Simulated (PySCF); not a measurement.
**I⁻: the SCF solver's settings**

Aim: find out which solver settings change the answer for I⁻.

The runs use PySCF 2.14.0; method and basis as typed in the scripts.

3 further runs of the same task are left out: 1 for a known fault of the program, 2 that didn't finish.

### Step 1. The atom

I⁻: 1 atom, charge -1, spin multiplicity 1.

### Step 2. The run that the others are compared with

The input, input.py:

```python
from pyscf import gto, scf, mp

mol = gto.M(
    atom='I 0 0 0',
    basis='jorge-dzp-dkh',
    charge=-1,
    spin=0,
    verbose=4,
)
mf = scf.UHF(mol)
mf = mf.sfx2c1e()
mf.kernel()
mp.MP2(mf, frozen=18).kernel()
mf.dip_moment()
print('orbital energies (hartree):', [e[max(0, n-3):n+3].round(4) for e, n in zip(mf.mo_energy, mol.nelec)])
```

Started as:

```console
python input.py
```

Its log is not repeated here.

Base result: E(SCF) = -7107.185475 Eh, 7 cycles, E(MP2) − E(SCF) = -0.38367 Eh.

### Step 3. Initial guess chk

Run 1 changes initial guess: minao → chk.

input.py: that of step 2 with these lines changed.

```diff
@@ -11,2 +11,3 @@
 mf = mf.sfx2c1e()
+mf.init_guess = 'chk'
 mf.kernel()
```

Started as:

```console
python input.py
```

What it wrote:

```text
PySCF version 2.14.0

[INPUT] verbose = 4
[INPUT] num. atoms = 1
[INPUT] num. electrons = 54
[INPUT] charge = -1
[INPUT] spin (= nelec alpha-beta = 2S) = 0
[INPUT] symmetry False subgroup None
[INPUT] Mole.unit = angstrom
[INPUT] Symbol           X                Y                Z      unit          X                Y                Z       unit  Magmom
[INPUT]  1 I      0.000000000000   0.000000000000   0.000000000000 AA    0.000000000000   0.000000000000   0.000000000000 Bohr   0.0

nuclear repulsion = 0
number of shells = 18
number of NR pGTOs = 111
number of NR cGTOs = 48
basis = jorge-dzp-dkh
ecp = {}

******** <class 'pyscf.x2c.sfx2c1e.sfX2C1eUHF'> ********
method = sfX2C1eUHF
initial guess = chk
damping factor = 0
level_shift factor = 0
DIIS = <class 'pyscf.scf.diis.CDIIS'>
diis_start_cycle = 1
diis_space = 8
diis_damp = 0
SCF conv_tol = 1e-09
SCF conv_tol_grad = None
SCF max_cycles = 50
direct_scf = True
direct_scf_tol = 1e-13
number electrons alpha = 27  beta = 27

******** <class 'pyscf.x2c.sfx2c1e.SpinFreeX2CHelper'> ********
approx = 1e
xuncontract = 1
Set gradient conv threshold to 3.16228e-05

init E= -7105.56304067528
[... the frontier-level lines of each cycle are left out ...]
cycle= 1 E= -7107.10210253656  delta_E= -1.54  |g|= 0.403  |ddm|= 1.52
cycle= 2 E= -7107.18293411096  delta_E= -0.0808  |g|= 0.133  |ddm|= 1.39
cycle= 3 E= -7107.18543772029  delta_E= -0.0025  |g|= 0.0113  |ddm|= 0.135
cycle= 4 E= -7107.18547465916  delta_E= -3.69e-05  |g|= 0.000954  |ddm|= 0.0153
cycle= 5 E= -7107.18547514423  delta_E= -4.85e-07  |g|= 0.000123  |ddm|= 0.00278
cycle= 6 E= -7107.1854751575  delta_E= -1.33e-08  |g|= 1.91e-05  |ddm|= 0.000649
cycle= 7 E= -7107.1854751579  delta_E= -4e-10  |g|= 3.37e-07  |ddm|= 0.000141
Extra cycle  E= -7107.18547515789  delta_E= 5.46e-12  |g|= 7.48e-08  |ddm|= 1.69e-06
converged SCF energy = -7107.18547515789  <S^2> = -3.5527137e-15  2S+1 = 1

******** <class 'pyscf.mp.ump2.UMP2'> ********
nocc = (np.int64(9), np.int64(9)), nmo = (30, 30)
frozen orbitals 18
E(UMP2) = -7107.56914303133  E_corr = -0.383667873433773
E(SCS-UMP2) = -7107.51552324902  E_corr = -0.330048091125236
E_corr(same-spin) = -0.150407719609952
E_corr(oppo-spin) = -0.233260153823821
Dipole moment(X, Y, Z, Debye):  0.00000,  0.00000, -0.00000
orbital energies (hartree): [array([-0.1008, -0.1008, -0.1008,  0.5395,  0.5395,  0.5395]), array([-0.1008, -0.1008, -0.1008,  0.5395,  0.5395,  0.5395])]
```

It took 1.3 s on 1 thread, shared host.

Result: E(SCF) = -7107.185475 Eh (no change), 7 cycles, E(MP2) − E(SCF) = -0.38367 Eh.

### Step 4. Level shift 0.1 hartree

Run 2 changes level shift: none → 0.1 hartree.

input.py: that of step 2 with these lines changed.

```diff
@@ -11,2 +11,3 @@
 mf = mf.sfx2c1e()
+mf.level_shift = 0.1
 mf.kernel()
```

Started as:

```console
python input.py
```

What it wrote:

```text
[... 21 set-up lines left out, the same as in an earlier log ...]
initial guess = minao
[... 1 set-up line left out, the same as in an earlier log ...]
level_shift factor = 0.1
[... 15 set-up lines left out, the same as in an earlier log ...]
init E= -7105.56304067528
[... the frontier-level lines of each cycle are left out ...]
cycle= 1 E= -7107.11155556551  delta_E= -1.55  |g|= 0.392  |ddm|= 1.43
cycle= 2 E= -7107.1836387231  delta_E= -0.0721  |g|= 0.111  |ddm|= 1.16
cycle= 3 E= -7107.18538255735  delta_E= -0.00174  |g|= 0.0163  |ddm|= 0.0824
cycle= 4 E= -7107.18547142014  delta_E= -8.89e-05  |g|= 0.00198  |ddm|= 0.027
cycle= 5 E= -7107.18547494715  delta_E= -3.53e-06  |g|= 0.000396  |ddm|= 0.00745
cycle= 6 E= -7107.18547514885  delta_E= -2.02e-07  |g|= 8.36e-05  |ddm|= 0.00227
cycle= 7 E= -7107.18547515778  delta_E= -8.92e-09  |g|= 8.48e-06  |ddm|= 0.000554
cycle= 8 E= -7107.18547515789  delta_E= -1.1e-10  |g|= 1e-06  |ddm|= 5.04e-05
Extra cycle  E= -7107.18547515789  delta_E= -6.37e-12  |g|= 3.43e-07  |ddm|= 4.67e-06
converged SCF energy = -7107.18547515789  <S^2> = -7.1054274e-15  2S+1 = 1

******** <class 'pyscf.mp.ump2.UMP2'> ********
nocc = (np.int64(9), np.int64(9)), nmo = (30, 30)
frozen orbitals 18
E(UMP2) = -7107.56914302712  E_corr = -0.383667869223379
E(SCS-UMP2) = -7107.51552324538  E_corr = -0.330048087489056
E_corr(same-spin) = -0.150407717975768
E_corr(oppo-spin) = -0.233260151247611
Dipole moment(X, Y, Z, Debye):  0.00000,  0.00000, -0.00000
orbital energies (hartree): [array([-0.1008, -0.1008, -0.1008,  0.5395,  0.5395,  0.5395]), array([-0.1008, -0.1008, -0.1008,  0.5395,  0.5395,  0.5395])]
```

It took 1.4 s on 1 thread, shared host.

This run: E(SCF) = -7107.185475 Eh (no change), 8 cycles, E(MP2) − E(SCF) = -0.38367 Eh.

### Step 5. Initial guess random

Run 3 changes initial guess: minao → random.

input.py: that of step 2 with these lines changed.

```diff
@@ -11,2 +11,3 @@
 mf = mf.sfx2c1e()
+mf.init_guess = 'random'
 mf.kernel()
```

Started as:

```console
python input.py
```

What it wrote:

```text
[... 21 set-up lines left out, the same as in an earlier log ...]
initial guess = random
[... 17 set-up lines left out, the same as in an earlier log ...]
init E= -7105.56304067528
[... the frontier-level lines of each cycle are left out ...]
cycle= 1 E= -7107.10210253656  delta_E= -1.54  |g|= 0.403  |ddm|= 1.52
cycle= 2 E= -7107.18293411096  delta_E= -0.0808  |g|= 0.133  |ddm|= 1.39
cycle= 3 E= -7107.18543772029  delta_E= -0.0025  |g|= 0.0113  |ddm|= 0.135
cycle= 4 E= -7107.18547465916  delta_E= -3.69e-05  |g|= 0.000954  |ddm|= 0.0153
cycle= 5 E= -7107.18547514423  delta_E= -4.85e-07  |g|= 0.000123  |ddm|= 0.00278
cycle= 6 E= -7107.1854751575  delta_E= -1.33e-08  |g|= 1.91e-05  |ddm|= 0.000649
cycle= 7 E= -7107.1854751579  delta_E= -4e-10  |g|= 3.37e-07  |ddm|= 0.000141
Extra cycle  E= -7107.18547515789  delta_E= 5.46e-12  |g|= 7.48e-08  |ddm|= 1.69e-06
converged SCF energy = -7107.18547515789  <S^2> = -3.5527137e-15  2S+1 = 1

******** <class 'pyscf.mp.ump2.UMP2'> ********
nocc = (np.int64(9), np.int64(9)), nmo = (30, 30)
frozen orbitals 18
E(UMP2) = -7107.56914303133  E_corr = -0.383667873433773
E(SCS-UMP2) = -7107.51552324902  E_corr = -0.330048091125236
E_corr(same-spin) = -0.150407719609952
E_corr(oppo-spin) = -0.233260153823821
Dipole moment(X, Y, Z, Debye):  0.00000,  0.00000, -0.00000
orbital energies (hartree): [array([-0.1008, -0.1008, -0.1008,  0.5395,  0.5395,  0.5395]), array([-0.1008, -0.1008, -0.1008,  0.5395,  0.5395,  0.5395])]
```

Run time: 1.4 s. Hardware: 1 thread, shared host.

Outcome: E(SCF) = -7107.185475 Eh (no change), 7 cycles, E(MP2) − E(SCF) = -0.38367 Eh.

### Step 6. Cycle limit 8

Run 4 changes cycle limit: 50 → 8.

input.py: that of step 2 with these lines changed.

```diff
@@ -11,2 +11,3 @@
 mf = mf.sfx2c1e()
+mf.max_cycle = 8
 mf.kernel()
```

Started as:

```console
python input.py
```

What it wrote:

```text
[... 30 set-up lines left out, the same as in an earlier log ...]
SCF max_cycles = 8
[... 8 set-up lines left out, the same as in an earlier log ...]
init E= -7105.56304067528
[... the frontier-level lines of each cycle are left out ...]
cycle= 1 E= -7107.10210253656  delta_E= -1.54  |g|= 0.403  |ddm|= 1.52
cycle= 2 E= -7107.18293411096  delta_E= -0.0808  |g|= 0.133  |ddm|= 1.39
cycle= 3 E= -7107.18543772029  delta_E= -0.0025  |g|= 0.0113  |ddm|= 0.135
cycle= 4 E= -7107.18547465916  delta_E= -3.69e-05  |g|= 0.000954  |ddm|= 0.0153
cycle= 5 E= -7107.18547514423  delta_E= -4.85e-07  |g|= 0.000123  |ddm|= 0.00278
cycle= 6 E= -7107.1854751575  delta_E= -1.33e-08  |g|= 1.91e-05  |ddm|= 0.000649
cycle= 7 E= -7107.1854751579  delta_E= -4e-10  |g|= 3.37e-07  |ddm|= 0.000141
Extra cycle  E= -7107.18547515789  delta_E= 5.46e-12  |g|= 7.48e-08  |ddm|= 1.69e-06
converged SCF energy = -7107.18547515789  <S^2> = -3.5527137e-15  2S+1 = 1

******** <class 'pyscf.mp.ump2.UMP2'> ********
nocc = (np.int64(9), np.int64(9)), nmo = (30, 30)
frozen orbitals 18
E(UMP2) = -7107.56914303133  E_corr = -0.383667873433773
E(SCS-UMP2) = -7107.51552324902  E_corr = -0.330048091125236
E_corr(same-spin) = -0.150407719609952
E_corr(oppo-spin) = -0.233260153823821
Dipole moment(X, Y, Z, Debye):  0.00000,  0.00000, -0.00000
orbital energies (hartree): [array([-0.1008, -0.1008, -0.1008,  0.5395,  0.5395,  0.5395]), array([-0.1008, -0.1008, -0.1008,  0.5395,  0.5395,  0.5395])]
```

Run time: 1.3 s. Hardware: 1 thread, shared host.

This run: E(SCF) = -7107.185475 Eh (no change), 7 cycles, E(MP2) − E(SCF) = -0.38367 Eh.

### Step 7. Second-order solver on

Run 5 changes second-order solver: off → on.

input.py: that of step 2 with these lines changed.

```diff
@@ -11,2 +11,3 @@
 mf = mf.sfx2c1e()
+mf = mf.newton()
 mf.kernel()
```

Started as:

```console
python input.py
```

What it wrote:

```text
[... 19 set-up lines left out, the same as in an earlier log ...]
******** <class 'pyscf.soscf.newton_ah.SecondOrdersfX2C1eUHF'> ********
method = SecondOrdersfX2C1eUHF
[... 17 set-up lines left out, the same as in an earlier log ...]
******** <class 'pyscf.x2c.sfx2c1e.sfX2C1eUHF'> Newton solver flags ********
SCF tol = 1e-09
conv_tol_grad = None
max. SCF cycles = 50
[... 2 set-up lines left out, the same as in an earlier log ...]
max_cycle_inner = 12
max_stepsize = 0.05
ah_start_tol = 1e+09
ah_level_shift = 0
ah_conv_tol = 1e-12
ah_lindep = 1e-14
ah_start_cycle = 1
ah_max_cycle = 40
ah_grad_trust_region = 2.5
kf_interval = 4
kf_trust_region = 5
canonicalization = True
Set conv_tol_grad to 3.16228e-05
[... the frontier-level lines of each cycle are left out ...]
Initial guess E= -7107.10210253656  |g|= 0.403058
macro= 0  E= -7107.18531613826  delta_E= -0.0832136  |g|= 0.0383852  2 KF 9 JK
macro= 1  E= -7107.18547515789  delta_E= -0.00015902  |g|= 0.00107187  2 KF 8 JK
macro= 2  E= -7107.18547515789  delta_E= -9.09495e-13  |g|= 8.01312e-07  1 KF 2 JK
Canonicalize SCF orbitals
macro X = 3  E=-7107.18547515789  |g|= 8.01312e-07  total 6 KF 23 JK
converged SCF energy = -7107.18547515789  <S^2> = -7.1054274e-15  2S+1 = 1

******** <class 'pyscf.mp.ump2.UMP2'> ********
nocc = (np.int64(9), np.int64(9)), nmo = (30, 30)
frozen orbitals 18
E(UMP2) = -7107.56914303305  E_corr = -0.383667875156698
E(SCS-UMP2) = -7107.51552324882  E_corr = -0.33004809092783
E_corr(same-spin) = -0.150407722223317
E_corr(oppo-spin) = -0.233260152933381
Dipole moment(X, Y, Z, Debye):  0.00000,  0.00000, -0.00000
orbital energies (hartree): [array([-0.1008, -0.1008, -0.1008,  0.5395,  0.5395,  0.5395]), array([-0.1008, -0.1008, -0.1008,  0.5395,  0.5395,  0.5395])]
```

Wall time 1.5 s (1 thread, shared host).

Result: E(SCF) = -7107.185475 Eh (no change), 3 macro-iterations, E(MP2) − E(SCF) = -0.38367 Eh.

### Step 8. Initial guess huckel

Run 6 changes initial guess: minao → huckel.

input.py: that of step 2 with these lines changed.

```diff
@@ -11,2 +11,3 @@
 mf = mf.sfx2c1e()
+mf.init_guess = 'huckel'
 mf.kernel()
```

Started as:

```console
python input.py
```

What it wrote:

```text
[... 21 set-up lines left out, the same as in an earlier log ...]
initial guess = huckel
[... 17 set-up lines left out, the same as in an earlier log ...]
Initial guess from on-the-fly Huckel, doi:10.1021/acs.jctc.8b01089.
Spherically averaged atomic HF for {'I'}
[... 1 set-up line left out, the same as in an earlier log ...]
******** <class 'pyscf.scf.atom_hf.AtomSphAverageRHF'> ********
method = AtomSphAverageRHF
[... 12 set-up lines left out, the same as in an earlier log ...]
atom = I
[... 1 set-up line left out, the same as in an earlier log ...]
Initial guess from minao.
init E= -6679.22232285432
cycle= 1 E= -6841.20890475493  delta_E= -162  |g|=    0  |ddm|= 2.73
cycle= 2 E= -6841.2479329548  delta_E= -0.039  |g|=    0  |ddm|= 0.86
cycle= 3 E= -6841.24815165216  delta_E= -0.000219  |g|=    0  |ddm|= 0.0303
cycle= 4 E= -6841.24815520708  delta_E= -3.55e-06  |g|=    0  |ddm|= 0.0173
cycle= 5 E= -6841.24815535285  delta_E= -1.46e-07  |g|=    0  |ddm|= 0.00183
cycle= 6 E= -6841.24815536275  delta_E= -9.9e-09  |g|=    0  |ddm|= 0.000978
cycle= 7 E= -6841.24815536283  delta_E= -8.28e-11  |g|=    0  |ddm|= 7.9e-05
Extra cycle  E= -6841.24815536283  delta_E= -6.37e-12  |g|=    0  |ddm|= 2.29e-06
Atomic HF for atom  I  converged. SCF energy = -6841.24815536283

init E= -7016.31375807163
[... the frontier-level lines of each cycle are left out ...]
cycle= 1 E= -7107.1525649565  delta_E= -90.8  |g|= 2.12  |ddm|= 2.23
cycle= 2 E= -7107.18497556705  delta_E= -0.0324  |g|= 0.15  |ddm|= 0.202
cycle= 3 E= -7107.18546149404  delta_E= -0.000486  |g|= 0.00939  |ddm|= 0.0931
cycle= 4 E= -7107.18547452426  delta_E= -1.3e-05  |g|= 0.00118  |ddm|= 0.0107
cycle= 5 E= -7107.18547511483  delta_E= -5.91e-07  |g|= 0.000211  |ddm|= 0.00452
cycle= 6 E= -7107.18547515788  delta_E= -4.31e-08  |g|= 3.97e-06  |ddm|= 0.0014
cycle= 7 E= -7107.18547515789  delta_E= -9.09e-12  |g|= 4.81e-08  |ddm|= 2.6e-05
Extra cycle  E= -7107.18547515789  delta_E= 5.46e-12  |g|= 8.2e-09  |ddm|= 1.01e-07
converged SCF energy = -7107.18547515789  <S^2> = -1.0658141e-14  2S+1 = 1

******** <class 'pyscf.mp.ump2.UMP2'> ********
nocc = (np.int64(9), np.int64(9)), nmo = (30, 30)
frozen orbitals 18
E(UMP2) = -7107.56914303148  E_corr = -0.383667873593861
E(SCS-UMP2) = -7107.51552324927  E_corr = -0.330048091381087
E_corr(same-spin) = -0.150407719536399
E_corr(oppo-spin) = -0.233260154057462
Dipole moment(X, Y, Z, Debye):  0.00000,  0.00000, -0.00000
orbital energies (hartree): [array([-0.1008, -0.1008, -0.1008,  0.5395,  0.5395,  0.5395]), array([-0.1008, -0.1008, -0.1008,  0.5395,  0.5395,  0.5395])]
```

Run time: 1.5 s. Hardware: 1 thread, shared host.

This run: E(SCF) = -7107.185475 Eh (no change), 7 cycles, E(MP2) − E(SCF) = -0.38367 Eh.

### Step 9. Side by side

```csv
run,E(SCF) (hartree),from base (eV),cycles,gap (eV),after the SCF
base,-7107.185475,0,7,17.42,"MP2 correlation -10.440 eV, core frozen"
initial guess chk,-7107.185475,0.0000,7,17.42,"MP2 correlation -10.440 eV, core frozen"
level shift 0.1 hartree,-7107.185475,0.0000,8,17.42,"MP2 correlation -10.440 eV, core frozen"
initial guess random,-7107.185475,0.0000,7,17.42,"MP2 correlation -10.440 eV, core frozen"
cycle limit 8,-7107.185475,0.0000,7,17.42,"MP2 correlation -10.440 eV, core frozen"
second-order solver on,-7107.185475,0.0000,3 macro,17.42,"MP2 correlation -10.440 eV, core frozen"
initial guess huckel,-7107.185475,0.0000,7,17.42,"MP2 correlation -10.440 eV, core frozen"
```

Wall time on 1 thread, shared host, start-up included: base 1.3 s; initial guess chk 1.3 s; level shift 0.1 hartree 1.4 s; initial guess random 1.4 s; cycle limit 8 1.3 s; second-order solver on 1.5 s; initial guess huckel 1.5 s.

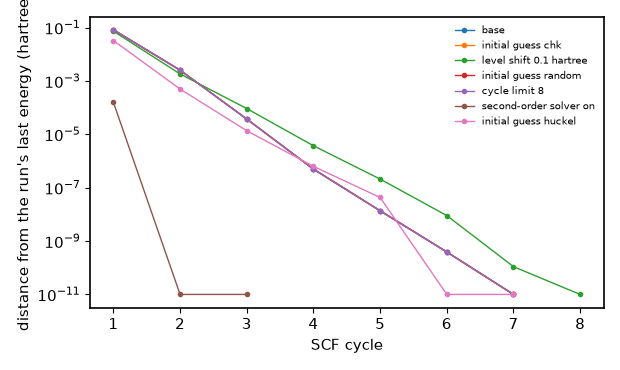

How each run approaches its own final energy.

The SCF energy stays the same, to the digits that matter, with initial guess chk or level shift 0.1 hartree or initial guess random or cycle limit 8 or second-order solver on or initial guess huckel. PySCF falls back to minao for a guess that it doesn't know or can't read, so that run repeats the base. With initial guess chk, level shift 0.1 hartree, initial guess random, cycle limit 8 the path hardly changes: 7 to 8 cycles against 7.
